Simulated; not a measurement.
# Relaxation around Ru on the Al site in AlH₃

Ru on the Al site in AlH₃, a crystal with space group Fd3̄m: neutral, in a supercell of 64 atoms whose total spin moment was set to 5 μB. The atoms were relaxed with r²SCAN.

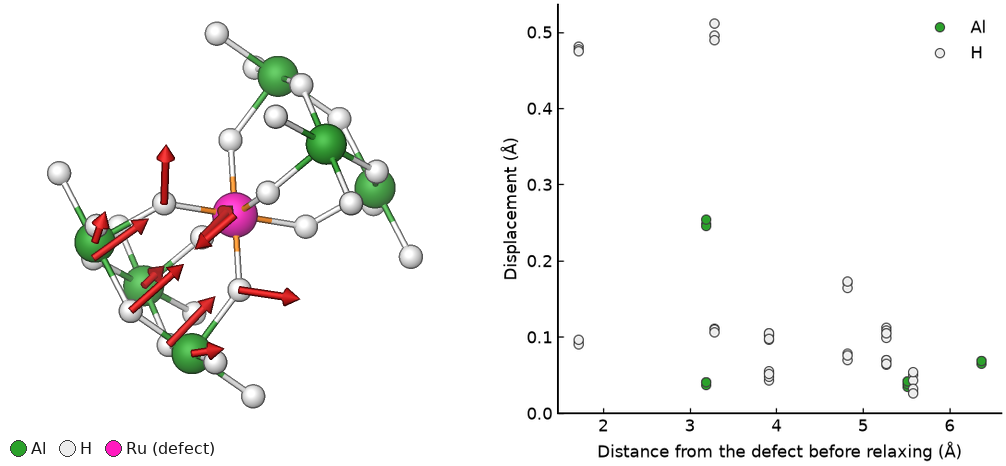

Left: the surroundings of the defect before relaxing, with arrows 3 times as long as the displacements. Right: how far each other atom moves.

The nearest neighbours of the Ru atom are six H. Their distance from it grows from 1.71 to 1.87 Å on average. They don't all do so alike: afterwards they lie between 1.82 and 1.92 Å away. Most of their motion is sideways. Ru itself leaves the site's centre by 0.38 Å. The largest displacement of another atom is 0.51 Å; beyond 4.5 Å, half the shortest distance between a defect and its periodic image, no atom moves by more than 0.18 Å.

Run time: 2.6 min on 4 threads of Arm Neoverse V2, shared host (relaxation of atoms, r2SCAN, spin-polarised, Al15H48Ru, 64 atoms, k-mesh 1×1×1, cutoff 500 eV).
